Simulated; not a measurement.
# C₃H₈Si: single points with varied inputs, part 2 of 2

Gaussian basis; the settings change from run to run.

## 7. r2SCAN/def2-TZVPD

Options: atoms shaken by 0.15 Å, D3(BJ) with three-body dispersion.

Contents of in.yaml:

```yaml
crystal:
  periodic: [false, false, false]
  atoms:
    - {symbol: C, position_ang: [-1.037077, 1.219676, 0.787491]}
    - {symbol: C, position_ang: [-1.124387, 0.514733, 0.016172]}
    - {symbol: C, position_ang: [-0.168017, -0.730023, -0.043297]}
    - {symbol: Si, position_ang: [1.557076, -0.471624, -0.549087]}
    - {symbol: H, position_ang: [-1.399140, 1.081608, 1.715749]}
    - {symbol: H, position_ang: [-2.061599, 2.365292, 0.410542]}
    - {symbol: H, position_ang: [-1.154037, 1.007548, -0.907704]}
    - {symbol: H, position_ang: [-0.623467, -1.652499, -0.573936]}
    - {symbol: H, position_ang: [0.049717, -1.072880, 0.792447]}
    - {symbol: H, position_ang: [2.004308, 0.225274, 0.398339]}
    - {symbol: H, position_ang: [2.144380, -1.827236, -0.320819]}
    - {symbol: H, position_ang: [1.529506, -0.054566, -1.729349]}
basis:
  gaussian: {orbitals: def2-TZVPD}
hamiltonian: {xc: {name: r2SCAN}, dispersion: d3bjatm}
output: {forces: true}
```

Started as:

```bash
> dft run in.yaml --threads 4 --pin off --events-out ev --progress --plain --max-ram 10444MiB
```

The program printed (excerpt; [...] marks lines left out):

```text
Functional definition: r2SCAN
  name "r2SCAN"
  cite "Furness, Kaplan, Ning, Perdew & Sun, J. Phys. Chem. Lett. 11, 8208 (2020) doi:10.1021/acs.jpclett.0c02405"
  cite "Furness, Kaplan, Ning, Perdew & Sun, J. Phys. Chem. Lett. 11, 9248 (2020) doi:10.1021/acs.jpclett.0c03077"
  parent r2scan
[...]
1205 factors; their error is unknown
[...]
mean field -11106.73572303 eV, -408.1650094056 hartree, gradient 5.0e-5 eV, S^2 0.000000; 0 other end points of the search recorded, 0 dependent functions left out
[...]
reference -11106.73573943 eV, -408.1650100083 hartree; 20, 20 occupied and 206, 206 virtual orbitals, 1205 factors
Total energy: -11106.80946924 eV, -408.1677195287 hartree
Atom 0 at    -1.037077     1.219676     0.787491 Å, force    -3.964986    27.359438    25.237137 eV/Å
Atom 1 at    -1.124387     0.514733     0.016172 Å, force     2.823763   -24.717306   -28.458288 eV/Å
Atom 2 at    -0.168017    -0.730023    -0.043297 Å, force    -4.722012     0.598308    -7.646480 eV/Å
Atom 3 at     1.557076    -0.471624    -0.549087 Å, force    -2.133386    -6.150540     1.400579 eV/Å
Atom 4 at    -1.399140     1.081608     1.715749 Å, force     0.774804    -0.008774     4.248112 eV/Å
Atom 5 at    -2.061599     2.365292     0.410542 Å, force     2.645794    -1.741363     1.217590 eV/Å
Atom 6 at    -1.154037     1.007548    -0.907704 Å, force    -0.789805    -0.660784    -2.484217 eV/Å
Atom 7 at    -0.623467    -1.652499    -0.573936 Å, force     0.493777     1.528006     0.416328 eV/Å
Atom 8 at     0.049717    -1.072880     0.792447 Å, force     1.214540    -3.052096     8.539647 eV/Å
Atom 9 at     2.004308     0.225274     0.398339 Å, force     2.823499     4.260850     4.668528 eV/Å
Atom 10 at     2.144380    -1.827236    -0.320819 Å, force     0.175706     0.060986    -0.433175 eV/Å
Atom 11 at     1.529506    -0.054566    -1.729349 Å, force     0.658306     2.523276    -6.705760 eV/Å
Dipole moment:     0.125993    -0.227187    -0.070417 e Å
```

Run time: 8.5 s. Hardware: 4 threads of Arm Neoverse N1, shared host; peak memory 0.29 GiB.

Largest force 37.799 eV/Å, dipole 1.29 D.

## 8. B3LYP5/def2-TZVPP

Options: unrestricted orbitals, coordinates scaled by 0.92, finite nuclei.

Contents of in.yaml:

```yaml
crystal:
  periodic: [false, false, false]
  atoms:
    - {symbol: C, position_ang: [-1.259143, 1.217026, 0.679324]}
    - {symbol: C, position_ang: [-0.893940, 0.427878, -0.177716]}
    - {symbol: C, position_ang: [-0.207934, -0.735290, 0.053378]}
    - {symbol: Si, position_ang: [1.458037, -0.587621, -0.410590]}
    - {symbol: H, position_ang: [-1.098384, 1.045592, 1.650226]}
    - {symbol: H, position_ang: [-1.732034, 2.061070, 0.440120]}
    - {symbol: H, position_ang: [-1.074737, 0.644822, -1.138637]}
    - {symbol: H, position_ang: [-0.604614, -1.497697, -0.473137]}
    - {symbol: H, position_ang: [-0.244197, -0.989102, 1.026824]}
    - {symbol: H, position_ang: [2.083755, 0.335221, 0.380628]}
    - {symbol: H, position_ang: [2.098245, -1.791848, -0.284489]}
    - {symbol: H, position_ang: [1.545784, -0.180834, -1.714652]}
basis:
  gaussian: {orbitals: def2-TZVPP, nuclear_model: gaussian}
magnetization: {spin_polarized: true, initial_magnetization: 0}
hamiltonian: {xc: {name: B3LYP5}}
```

The command is unchanged.

The program printed (excerpt; [...] marks lines left out):

```text
Functional definition: B3LYP5
  name "B3LYP5"
  cite "Stephens, Devlin, Chabalowski & Frisch, J. Phys. Chem. 98, 11623 (1994) doi:10.1021/j100096a001"
  cite "Becke, Phys. Rev. A 38, 3098 (1988) doi:10.1103/PhysRevA.38.3098"
  cite "Lee, Yang & Parr, Phys. Rev. B 37, 785 (1988) doi:10.1103/PhysRevB.37.785"
  cite "Vosko, Wilk & Nusair, Can. J. Phys. 58, 1200 (1980) doi:10.1139/p80-159"
[...]
1303 factors; their error is unknown
[...]
mean field -11114.50881364 eV, -408.4506652165 hartree, gradient 2.1e-5 eV, S^2 0.000000; 0 other end points of the search recorded, 0 dependent functions left out
reference -11114.50908605 eV, -408.4506752274 hartree; 20, 20 occupied and 227, 227 virtual orbitals, 1303 factors
Total energy: -11114.50908605 eV, -408.4506752274 hartree
```

Wall time 7.5 s (4 threads of Arm Neoverse N1, shared host); peak memory 0.75 GiB.

⟨S²⟩ 0.000.

## 9. SPW92/cc-pVTZ-DK

Set apart from the defaults: high accuracy.

Contents of in.yaml:

```yaml
crystal:
  periodic: [false, false, false]
  atoms:
    - {symbol: C, position_ang: [-1.368634, 1.322854, 0.738395]}
    - {symbol: C, position_ang: [-0.971674, 0.465085, -0.193170]}
    - {symbol: C, position_ang: [-0.226015, -0.799228, 0.058019]}
    - {symbol: Si, position_ang: [1.584823, -0.638719, -0.446293]}
    - {symbol: H, position_ang: [-1.193895, 1.136513, 1.793724]}
    - {symbol: H, position_ang: [-1.882645, 2.240293, 0.478391]}
    - {symbol: H, position_ang: [-1.168193, 0.700894, -1.237648]}
    - {symbol: H, position_ang: [-0.657190, -1.627932, -0.514279]}
    - {symbol: H, position_ang: [-0.265431, -1.075111, 1.116113]}
    - {symbol: H, position_ang: [2.264951, 0.364371, 0.413726]}
    - {symbol: H, position_ang: [2.280701, -1.947661, -0.309227]}
    - {symbol: H, position_ang: [1.680200, -0.196558, -1.863752]}
basis:
  gaussian: {orbitals: cc-pVTZ-DK}
hamiltonian: {xc: {name: SPW92}}
accuracy: high
output: {forces: true}
```

The command is unchanged.

The program printed (excerpt; [...] marks lines left out):

```text
Functional definition: SPW92
  name "SPW92"
  cite "Dirac, Proc. Camb. Phil. Soc. 26, 376 (1930) doi:10.1017/S0305004100016108"
  cite "Slater, Phys. Rev. 81, 385 (1951) doi:10.1103/PhysRev.81.385"
  cite "Perdew & Wang, Phys. Rev. B 45, 13244 (1992) doi:10.1103/PhysRevB.45.13244"
[...]
4249 factors; integrals over basis functions are off by at most 1.1e-8 eV
[...]
mean field -11074.43430372 eV, -406.9779541405 hartree, gradient 5.0e-8 eV, S^2 0.000000; 0 other end points of the search recorded, 0 dependent functions left out
[...]
reference -11074.43430784 eV, -406.9779542921 hartree; 20, 20 occupied and 216, 216 virtual orbitals, 4249 factors
Total energy: -11074.43430784 eV, -406.9779542921 hartree
Relativity: scalar
Atom 0 at    -1.368634     1.322854     0.738395 Å, force     0.084996    -0.174050    -0.185799 eV/Å
[...]
Atom 2 at    -0.226015    -0.799228     0.058019 Å, force    -0.030717     0.531293    -0.176090 eV/Å
Atom 3 at     1.584823    -0.638719    -0.446293 Å, force    -0.274338    -0.020051     0.064549 eV/Å
Atom 4 at    -1.193895     1.136513     1.793724 Å, force     0.066928    -0.083818     0.313841 eV/Å
Atom 5 at    -1.882645     2.240293     0.478391 Å, force    -0.150933     0.265360    -0.086227 eV/Å
Atom 6 at    -1.168193     0.700894    -1.237648 Å, force    -0.048450     0.062230    -0.322971 eV/Å
Atom 7 at    -0.657190    -1.627932    -0.514279 Å, force    -0.079774    -0.212871    -0.155897 eV/Å
Atom 8 at    -0.265431    -1.075111     1.116113 Å, force    -0.004053    -0.053886     0.292368 eV/Å
Atom 9 at     2.264951     0.364371     0.413726 Å, force     0.074412     0.133866     0.110944 eV/Å
Atom 10 at     2.280701    -1.947661    -0.309227 Å, force     0.088374    -0.164770     0.014464 eV/Å
Atom 11 at     1.680200    -0.196558    -1.863752 Å, force     0.003425     0.060080    -0.177501 eV/Å
Dipole moment:    -0.090149    -0.078975     0.010291 e Å
```

It took 21 s on 4 threads of Arm Neoverse N1, shared host; peak memory 1.5 GiB.

Largest force 0.561 eV/Å, dipole 0.58 D.

## 10. wB97X/def2-SVPD

Options: coordinates scaled by 1.12, finite nuclei, high accuracy.

Contents of in.yaml:

```yaml
crystal:
  periodic: [false, false, false]
  atoms:
    - {symbol: C, position_ang: [-1.532870, 1.481597, 0.827003]}
    - {symbol: C, position_ang: [-1.088274, 0.520895, -0.216350]}
    - {symbol: C, position_ang: [-0.253137, -0.895136, 0.064982]}
    - {symbol: Si, position_ang: [1.775002, -0.715365, -0.499849]}
    - {symbol: H, position_ang: [-1.337163, 1.272894, 2.008971]}
    - {symbol: H, position_ang: [-2.108563, 2.509128, 0.535798]}
    - {symbol: H, position_ang: [-1.308376, 0.785001, -1.386166]}
    - {symbol: H, position_ang: [-0.736052, -1.823284, -0.575993]}
    - {symbol: H, position_ang: [-0.297283, -1.204125, 1.250047]}
    - {symbol: H, position_ang: [2.536745, 0.408095, 0.463373]}
    - {symbol: H, position_ang: [2.554385, -2.181381, -0.346334]}
    - {symbol: H, position_ang: [1.881824, -0.220145, -2.087402]}
basis:
  gaussian: {orbitals: def2-SVPD, nuclear_model: gaussian}
hamiltonian: {xc: {name: wB97X}}
accuracy: high
```

Same command.

The program printed (excerpt; [...] marks lines left out):

```text
Functional definition: wB97X
  name "wB97X"
  cite "Chai & Head-Gordon, J. Chem. Phys. 128, 084106 (2008) doi:10.1063/1.2834918"
  cite "Becke, J. Chem. Phys. 107, 8554 (1997) doi:10.1063/1.475007"
[...]
  # The coefficients of nought are those of the uniform gas.
[...]
      + exact_x_lr(omega)
[...]
      + integral(e_c_pw_opposite_spin*poly(b97_u_opposite, 1, cos1, cos2, cos3, cos4))
3067 factors; integrals over basis functions are off by at most 3.8e-9 eV
616 factors; integrals over basis functions are off by at most 2.1e-9 eV
[...]
mean field -11109.70215767 eV, -408.2740238678 hartree, gradient 5.6e-8 eV, S^2 0.000000; 0 other end points of the search recorded, 0 dependent functions left out
reference -11109.70215317 eV, -408.2740237025 hartree; 20, 20 occupied and 128, 128 virtual orbitals, 3067 factors
Total energy: -11109.70215317 eV, -408.2740237025 hartree
```

Wall time 24 s (4 threads of Arm Neoverse N1, shared host); peak memory 1 GiB.

## 11. The runs in one table

```
            level  charge  multiplicity  geometry  functions  energy (eV)   time
     PBEsol/6-31G       0             1   relaxed         56   -11078.273  2.6 s
   B97/def2-TZVPP       0             1   relaxed        247   -11117.823    8 s
  HSE06/def2-SVPD       1             2   relaxed        148   -11096.841    6 s
  CCSD/cc-pVTZ-DK       0             1   relaxed        236   -11117.310   45 s
 BHLYP/def2-TZVPD       0             1   relaxed        226   -11118.136   27 s
r2SCAN/def2-TZVPD       0             1    shaken        226   -11106.809  8.5 s
B3LYP5/def2-TZVPP       0             1    scaled        247   -11114.509  7.5 s
 SPW92/cc-pVTZ-DK       0             1   relaxed        236   -11074.434   21 s
  wB97X/def2-SVPD       0             1    scaled        148   -11109.702   24 s
```

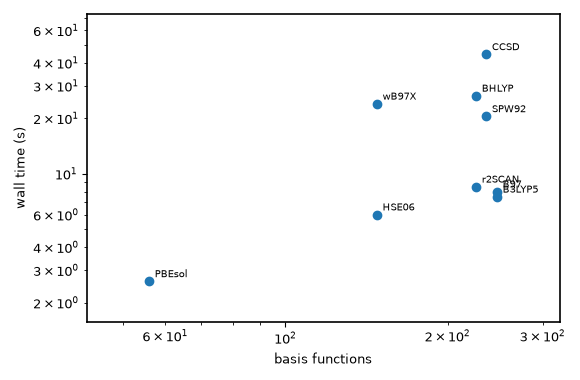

Wall time against the number of basis functions (shared host).

## 12. Outcome

What follows sums up all 2 parts.

| quantity | value |
| --- | --- |
| runs | 9 |
| quickest | PBEsol/6-31G, 2.6 s |
| slowest | CCSD/cc-pVTZ-DK, 45 s |
| spread of total energies, same state and geometry | 43.7 eV |
| dipole, same state and geometry | 0.55 to 0.58 D |

What this shows: CCSD/cc-pVTZ-DK took 17 times as long as PBEsol/6-31G. The jobs differ in tasks and options as well as level. Total energies at one charge and spin differ by 44 eV between levels, so only differences within one level mean anything. Some of these runs are scalar-relativistic and others not, which shifts the totals of all-electron atoms past neon by eV; core potentials, where a basis has them, take the core out of the total altogether. At the PBE0-D4/def2-TZVP geometry and in the same state, runs without warnings or point charges leave forces up to 0.73 eV/Å (PBEsol/6-31G), against 37.8 eV/Å where the atoms were moved. At that geometry and state the dipole changes by 5 % between the lowest and highest value.
